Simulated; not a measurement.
**Geometry relaxation, with input and output: Bi2Si4Se3 (part 1 of 5)**

System: Bi2Si4Se3 (interface cell, 54 atoms in the cell).
Method: DFT PBEsol, scalar-relativistic, plane waves, PAW, no spin polarisation.

The structure derives from a Materials Project entry. It belongs to a series of runs on one base structure; here: film shifted by (0, 0) in the plane.

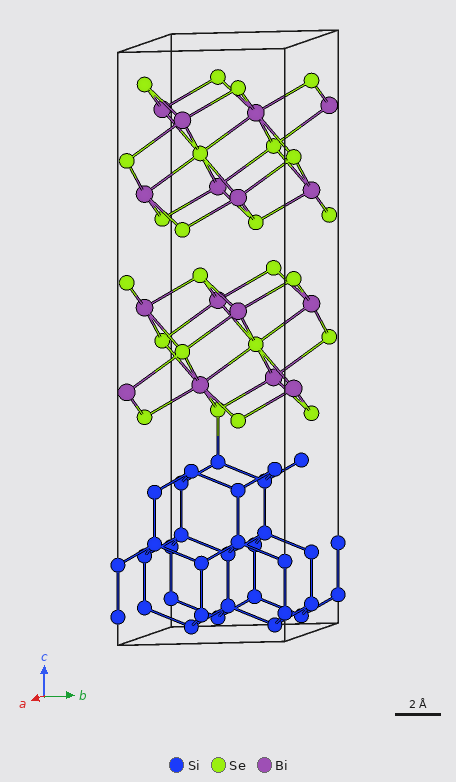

*The starting structure (ball-and-stick view of the cell of the calculation, seen slightly off an axis). An atom can appear more than once, as a periodic image.*

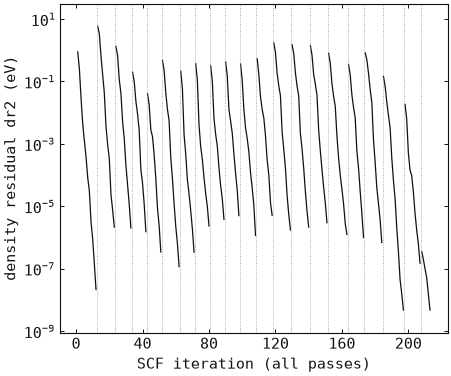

*Convergence of the self-consistent field: density residual dr2 against the SCF iteration. The dotted lines part the SCF passes of the relaxation: geometry steps, rejected trials and re-solves on a re-selected basis.*

The 21 passes take 6 to 13 iterations each, 213 in all.

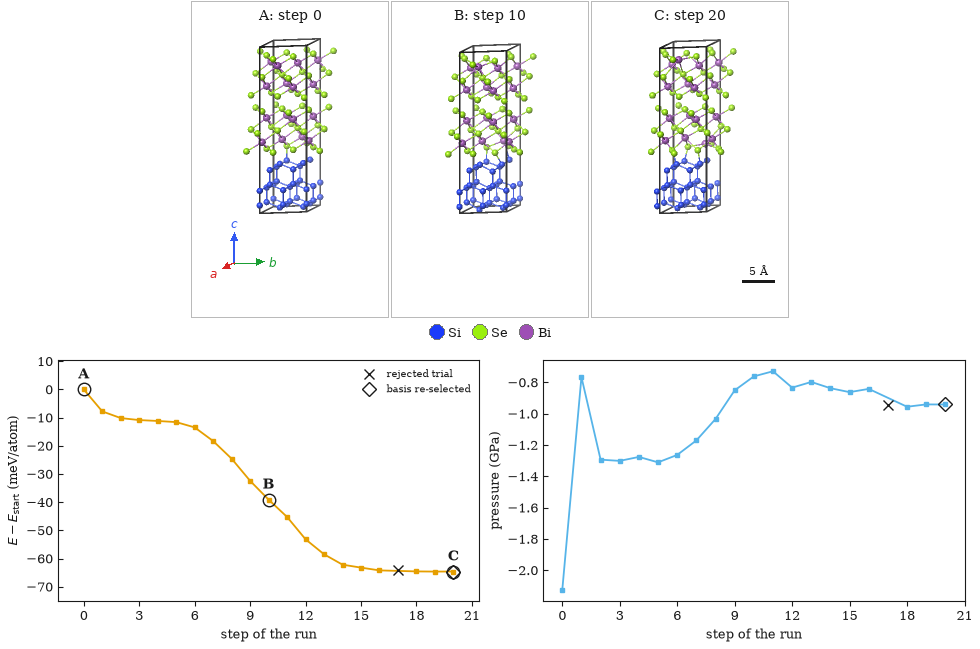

*Frames of the relaxation (ball-and-stick view of the cell of the calculation, with bonded neighbours outside it, seen slightly off an axis) above the curves, on which the letters mark them (the first geometry is step 0 here and step 1 in the log).*

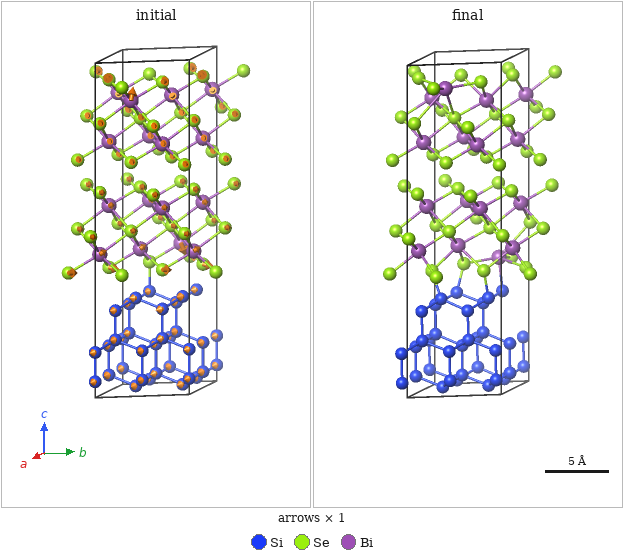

*Before (left) and after (right) the relaxation, at one scale (ball-and-stick view of the cell of the calculation, with bonded neighbours outside it, seen slightly off an axis). The orange arrows give the displacements (without the part carried along by the change of the cell), at true length.*

The largest move relative to the cell is that of Bi29, 1.21 Å. Largest moves by element: Bi 1.21 Å, Se 1.01 Å, Si 0.71 Å. Cell: a = b stay at 7.685 Å, c 26.884 → 26.692 Å (−0.7 %). Volume −0.7 %. Distances before and after: Si22–Bi29 3.985 → 2.689 Å, Si2–Bi49 3.984 → 2.691 Å, Si21–Se26 3.246 → 2.350 Å, Si3–Se54 3.244 → 2.357 Å. New bonds form: Si21–Se26 (3.25 → 2.35 Å), Si22–Bi29 (3.99 → 2.69 Å), Si23–Se27 (3.25 → 2.37 Å), Si2–Bi49 (3.98 → 2.69 Å). Among the angles that change: Se46–Bi49–Se53 173.9° → 139.9°, Se47–Bi49–Se52 173.9° → 141.7°, Se25–Bi29–Se26 98.8° → 125.3°. After 19 geometry steps the energy has fallen by 64.6 meV per atom. Largest force component: 0.58 eV/Å at the start, 0.014 eV/Å at the end. The pressure goes from −2.12 to −0.94 GPa. The line search rejected the trial step at point 17 (counted from 0) and went back. A last SCF at the same geometry on a re-selected plane-wave basis shifts the energy by +0.0 meV per atom. (Atoms are counted from 1 in the order of the input.)

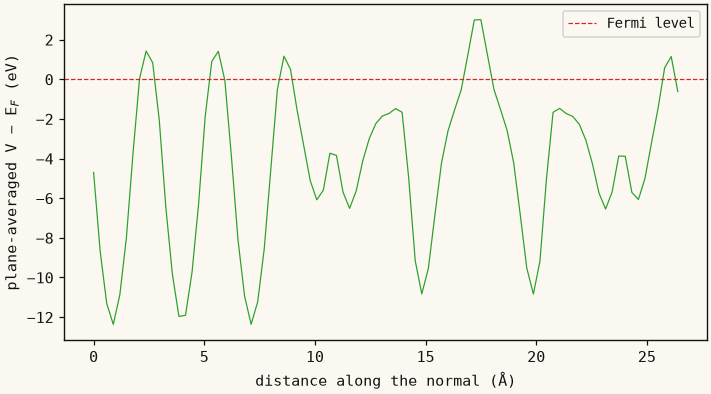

*Plane average of the electrostatic potential energy of an electron across the cell, from the Fermi level.*

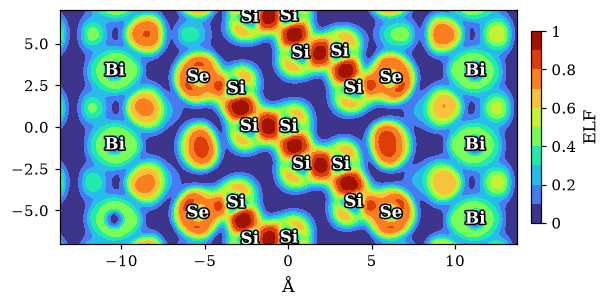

*Electron localisation function on the (110) plane of the calculation cell.*

Si–Si (2.33 Å): the ELF peaks at about 0.95 between the atoms, which marks a covalent bond. Si–Si (2.37 Å): the ELF peaks at about 0.95 between the atoms, which marks a shared electron pair. The strong features right at Bi lie inside the PAW spheres (semicore, d or f shells) and say nothing about bonding. The fields are those of the smooth PAW valence density.

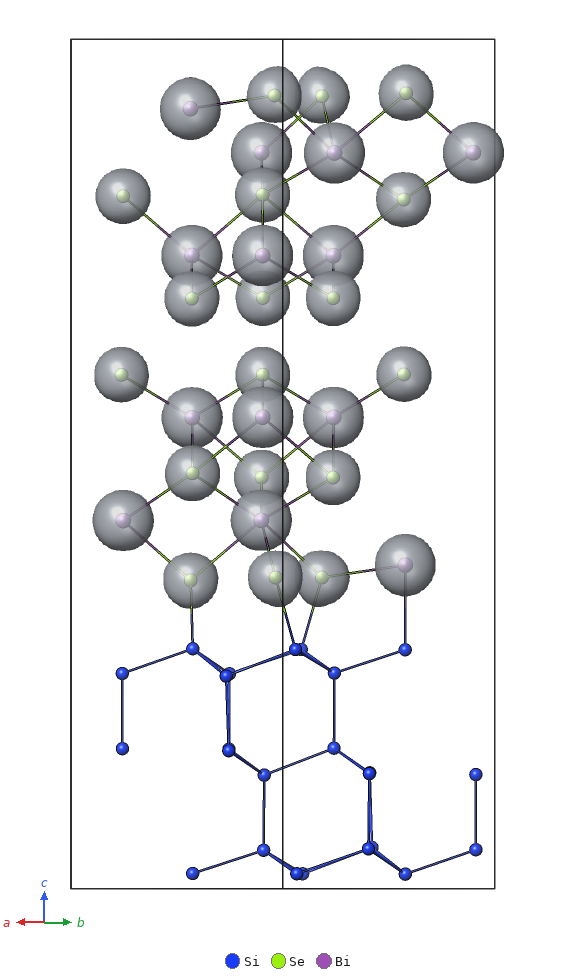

*Isosurface of the valence pseudo-density at 0.8 e/Å³ (grey), seen along [110]. Sticks mark near contacts. The outline is the calculation cell.*

At this value the density breaks into separate islands; it holds about 60 % of the electrons treated as valence (semicore included). It is pinched off along the Si–Si (2.33 Å), Si–Se (2.35 Å), Si–Bi (2.69 Å) and Bi–Se (2.87 Å) contacts. On the grid the lowest density along these lines, outside the cores, is 0.55 e/Å³ (Si–Si, 2.33 Å), 0.48 e/Å³ (Si–Se, 2.35 Å), 0.43 e/Å³ (Si–Bi, 2.69 Å) and 0.32 e/Å³ (Bi–Se, 2.87 Å).

The input and output of the run follow.

## Input file
```yaml
crystal:
  lattice:
    - [7.6846020275, 0.0, 0.0]
    - [-3.8423010138, 6.6550605738, 0.0]
    - [0.0, 0.0, 26.8842985218]
  atoms:
    - { symbol: Si, position: [0.1666666667, 0.3333333333, 0.0185982163] }
    - { symbol: Si, position: [0.6666666667, 0.3333333333, 0.0185982163] }
    - { symbol: Si, position: [0.1666666667, 0.8333333333, 0.0185982163] }
    - { symbol: Si, position: [0.6666666667, 0.8333333333, 0.0185982163] }
    - { symbol: Si, position: [0.0, 0.5, 0.0477716169] }
    - { symbol: Si, position: [0.5, 0.5, 0.0477716169] }
    - { symbol: Si, position: [0.0, 1.0, 0.0477716169] }
    - { symbol: Si, position: [0.5, 1.0, 0.0477716169] }
    - { symbol: Si, position: [0.0, 0.5, 0.1352918187] }
    - { symbol: Si, position: [0.5, 0.5, 0.1352918187] }
    - { symbol: Si, position: [0.0, 1.0, 0.1352918187] }
    - { symbol: Si, position: [0.5, 1.0, 0.1352918187] }
    - { symbol: Si, position: [-0.1666666667, 0.6666666667, 0.1644652193] }
    - { symbol: Si, position: [0.3333333333, 0.6666666667, 0.1644652193] }
    - { symbol: Si, position: [-0.1666666667, 1.1666666667, 0.1644652193] }
    - { symbol: Si, position: [0.3333333333, 1.1666666667, 0.1644652193] }
    - { symbol: Si, position: [-0.1666666667, 0.6666666667, 0.251985421] }
    - { symbol: Si, position: [0.3333333333, 0.6666666667, 0.251985421] }
    - { symbol: Si, position: [-0.1666666667, 1.1666666667, 0.251985421] }
    - { symbol: Si, position: [0.3333333333, 1.1666666667, 0.251985421] }
    - { symbol: Si, position: [-0.3333333333, 0.8333333333, 0.2811588216] }
    - { symbol: Si, position: [0.1666666667, 0.8333333333, 0.2811588216] }
    - { symbol: Si, position: [-0.3333333333, 1.3333333333, 0.2811588216] }
    - { symbol: Si, position: [0.1666666667, 1.3333333333, 0.2811588216] }
    - { symbol: Se, position: [0.1666666667, 1.3333333333, 0.369314367] }
    - { symbol: Se, position: [-0.1666666667, 0.6666666667, 0.369314367] }
    - { symbol: Se, position: [0.5, 1.0, 0.369314367] }
    - { symbol: Bi, position: [0.4999883186, 1.3333333333, 0.4215279921] }
    - { symbol: Bi, position: [0.1666549853, 0.6666666667, 0.4215279921] }
    - { symbol: Bi, position: [-0.166678348, 1.0, 0.4215279921] }
    - { symbol: Se, position: [0.1665881573, 1.0, 0.4878320192] }
    - { symbol: Se, position: [-0.166745176, 1.3333333333, 0.4878320192] }
    - { symbol: Se, position: [-0.5000785094, 0.6666666667, 0.4878320192] }
    - { symbol: Bi, position: [0.1665213293, 1.3333333333, 0.5541360464] }
    - { symbol: Bi, position: [-0.1668120041, 0.6666666667, 0.5541360464] }
    - { symbol: Bi, position: [-0.5001453374, 1.0, 0.5541360464] }
    - { symbol: Se, position: [-0.5001570188, 1.3333333333, 0.6063496714] }
    - { symbol: Se, position: [0.1665096479, 0.6666666667, 0.6063496714] }
    - { symbol: Se, position: [-0.1668236854, 1.0, 0.6063496714] }
    - { symbol: Se, position: [-0.1670259604, 1.3333333333, 0.6934073665] }
    - { symbol: Se, position: [-0.5003592937, 0.6666666667, 0.6934073665] }
    - { symbol: Se, position: [0.1663073729, 1.0, 0.6934073665] }
    - { symbol: Bi, position: [0.1662956916, 1.3333333333, 0.7456209916] }
    - { symbol: Bi, position: [-0.1670376418, 0.6666666667, 0.7456209916] }
    - { symbol: Bi, position: [-0.5003709751, 1.0, 0.7456209916] }
    - { symbol: Se, position: [-0.1671044698, 1.0, 0.8119250187] }
    - { symbol: Se, position: [-0.5004378031, 1.3333333333, 0.8119250187] }
    - { symbol: Se, position: [-0.8337711364, 0.6666666667, 0.8119250187] }
    - { symbol: Bi, position: [-0.1671712978, 1.3333333333, 0.8782290458] }
    - { symbol: Bi, position: [-0.5005046311, 0.6666666667, 0.8782290458] }
    - { symbol: Bi, position: [-0.8338379644, 1.0, 0.8782290458] }
    - { symbol: Se, position: [-0.8338496458, 1.3333333333, 0.9304426709] }
    - { symbol: Se, position: [-0.1671829792, 0.6666666667, 0.9304426709] }
    - { symbol: Se, position: [-0.5005163125, 1.0, 0.9304426709] }
basis:
  ecutwfc: 420
kpoints:
  mp_grid: { grid: [6, 6, 1] }
hamiltonian:
  xc: pbesol
scf:
  occupations: { method: gaussian, width: 0.05 }
output:
  forces: true
  stress: true
  eigenvalues: true
  populations: true
  write_density: true
  write_potential: true
  elf: true
  volumetric_format: npy
relax:
  adjacent_minimum: "off"
  f_tol: 0.02
  max_steps: 70
  cell: { fix: [a, b, gamma, alpha, beta], stress_tol: 0.15 }
```

Command:
```bash
dft run input.yaml --threads 8 --pin off --max-ram 28672MiB --backend cpu --events-out ev --progress --plain --runs-dir out
```

## Log
```
Engine: dft, x86_64-unknown-linux-gnu
Pseudopotentials: kind: paw
Pseudopotential: Si, paw, valence charge 4, recommended cutoff 420 eV (normal), Si.paw
Pseudopotential: Se, paw, valence charge 16, recommended cutoff 420 eV (normal), Se.paw
Pseudopotential: Bi, paw, valence charge 15, recommended cutoff 420 eV (normal), Bi.paw
Functional definition: PBEsol
  exchange = pbesol_x
  correlation = pbesol_c
Crystal: 54 atoms, lattice volume = 1374.903 Å³
Basis set: ecut = 420 eV, 26759 PW (Γ), exchange–correlation on 108×108×360 points (8 copies of the dense FFT grid, shifted against one another)
Bands: 339, of which v1, the nominal top of the filled ones, is band 282 counted from 1 (281 counted from 0)
Symmetry: 1 space group operations
Space group: P1 (ITA 1), of the structure as read, at distance tolerance 1.1e-4 Å
k-points: 20 of 36 (time reversal used)
Non-local potential: Si, projectors of the file, l = 0: 2, l = 1: 2, l = 2: 2
Non-local potential: Se, projectors of the file, l = 0: 2, l = 1: 2, l = 2: 3, l = 3: 1
Non-local potential: Bi, projectors of the file, l = 0: 2, l = 1: 2, l = 2: 2, l = 3: 2
PAW form: soft (Blöchl's): semilocal exchange-correlation on the pseudo side does not see the compensation charge
PAW frozen core: Si, regenerated for the run's functional, and the local potential with it (the file was generated under x = pbe(κ = 0.804, μ = 0.2195149727645171), c = pbe(β = 0.06672455060314922))
PAW frozen core: Se, regenerated for the run's functional, and the local potential with it (the file was generated under x = pbe(κ = 0.804, μ = 0.2195149727645171), c = pbe(β = 0.06672455060314922))
PAW frozen core: Bi, regenerated for the run's functional, and the local potential with it (the file was generated under x = pbe(κ = 0.804, μ = 0.2195149727645171), c = pbe(β = 0.06672455060314922))
PAW one-centre angular grid: Si, 110 points (default); XC on 64 Gauss nodes
PAW one-centre angular grid: Se, 590 points (default); XC on 64 Gauss nodes
PAW one-centre angular grid: Bi, 590 points (default); XC on 64 Gauss nodes
Initial density: superposition of atomic densities (neutral atoms: chi_scale 0, normalization atom), corrected by the library's trained network
Initial wavefunctions: pseudopotential atomic-orbital guess
Functional: x = pbesol(κ = 0.804, μ = 0.12345679012345678), c = pbesol(β = 0.046)
SCF iter   1: F=—  HF=-259458.887830 eV  |F-HF|=—  |Δ(HF+E_count)|=         —  Δρ=3.76e-3  dr2=8.85e-1  ethr=1.77e-3  ⟨swp⟩=5.5  Hψ=24993  notcnv=0  defer=350
preconditioner: auto → Kerker (q_TF=auto, 2.352 Å⁻¹)  [metal: Δε(μ)=0.043 eV  Ē_g=8.001 eV  σ=0.050 eV  W_gap=0.46  n_scr=290 (ndim 8)  ℏωp=16.3 eV  f_vac=0.009  D(μ)=22.30/eV (n_scr^D=122)]
SCF iter   2: F=—  HF=-259458.802834 eV  |F-HF|=—  |Δ(HF+E_count)|=   8.50e-2  Δρ=2.02e-3  dr2=2.48e-1  ethr=1.57e-4  ⟨swp⟩=1.3  Hψ=7820  notcnv=0  defer=550
SCF iter   3: F=—  HF=-259458.779009 eV  |F-HF|=—  |Δ(HF+E_count)|=   2.38e-2  Δρ=6.07e-4  dr2=2.83e-2  ethr=4.39e-5  ⟨swp⟩=2.0  Hψ=7056  notcnv=0  defer=550
SCF iter   4: F=—  HF=-259458.776727 eV  |F-HF|=—  |Δ(HF+E_count)|=   2.28e-3  Δρ=3.05e-4  dr2=4.37e-3  ethr=5.01e-6  ⟨swp⟩=2.0  Hψ=10245  notcnv=0  defer=550
SCF iter   5: F=—  HF=-259458.776677 eV  |F-HF|=—  |Δ(HF+E_count)|=   4.96e-5  Δρ=1.19e-4  dr2=1.24e-3  ethr=7.75e-7  ⟨swp⟩=2.0  Hψ=10308  notcnv=0  defer=550
SCF iter   6: F=—  HF=-259458.776531 eV  |F-HF|=—  |Δ(HF+E_count)|=   1.46e-4  Δρ=6.01e-5  dr2=3.75e-4  ethr=2.20e-7  ⟨swp⟩=2.0  Hψ=11033  notcnv=0  defer=550
SCF iter   7: F=—  HF=-259458.776533 eV  |F-HF|=—  |Δ(HF+E_count)|=   1.83e-6  Δρ=2.89e-5  dr2=8.28e-5  ethr=6.65e-8  ⟨swp⟩=2.0  Hψ=10842  notcnv=0  defer=550
SCF iter   8: F=—  HF=-259458.775942 eV  |F-HF|=—  |Δ(HF+E_count)|=   5.91e-4  Δρ=1.67e-5  dr2=3.06e-5  ethr=1.47e-8  ⟨swp⟩=2.0  Hψ=12232  notcnv=0  defer=956
SCF iter   9: F=—  HF=-259458.775941 eV  |F-HF|=—  |Δ(HF+E_count)|=   6.27e-7  Δρ=6.73e-6  dr2=3.07e-6  ethr=5.42e-9  ⟨swp⟩=2.0  Hψ=6789  notcnv=0  defer=956
SCF iter  10: F=—  HF=-259458.775941 eV  |F-HF|=—  |Δ(HF+E_count)|=   2.88e-7  Δρ=3.23e-6  dr2=8.92e-7  ethr=5.44e-10  ⟨swp⟩=2.0  Hψ=11242  notcnv=0  defer=956
SCF iter  11: F=—  HF=-259458.775941 eV  |F-HF|=—  |Δ(HF+E_count)|=   1.43e-7  Δρ=1.80e-6  dr2=1.40e-7  ethr=1.58e-10  ⟨swp⟩=2.0  Hψ=11245  notcnv=0  defer=956
SCF iter  12: F=-259458.775941 eV  HF=-259458.775941 eV  |F-HF|=1.33e-8  |Δ(HF+E_count)|=   8.03e-9  Δρ=5.67e-7  dr2=2.14e-8  ethr=1.77e-11  ⟨swp⟩=15.3  Hψ=57023  notcnv=0
SCF 1 converged in 12 iterations: F = -259458.775941 eV  dr2 = 2.14e-8
  greatest PAW one-centre occupation: 1.000 electrons in one spin orbital (limit 2), on the Se atom at site 52 (counted from 0), in its partial waves of l = 2
relax step   1: F+E_penalty+E_count = -259458.77594116 eV  Δ(F+E_penalty+E_count) = +0.000e0 eV  max|allowed force component| = 5.752e-1 eV/Å  Δτ_max = 0.0000 Å  P = -2.124 GPa  Ω = 1374.903 Å³  fix = [a, b, alpha, beta, gamma]  reactions: a -2.685, b -2.688 GPa; alpha +0.000, beta -0.004, gamma +1.552 GPa/rad  (12 SCF iters, dr2 threshold 1.00e-7 eV, accepted)
Crystal: 54 atoms, lattice volume = 1339.327 Å³
Basis set: ecut = 420 eV, 26193 PW (Γ), exchange–correlation on 108×108×360 points (8 copies of the dense FFT grid, shifted against one another)
Initial density: handed on by an earlier stage of this run
Initial wavefunctions: those handed on with the density
iter 1 solved again at ethr=1.03e-3 eV; its pass at ethr=3.10e-3 eV (dr2=5.80e0 eV) is discarded
```

Cost: the PBEsol cell relaxation behind this (54 atoms in its input) took 35 min of wall time on 8 threads of AMD EPYC 9R45 (Zen 5), with a peak memory of 18 GiB. The host was shared, and the program was a development build.
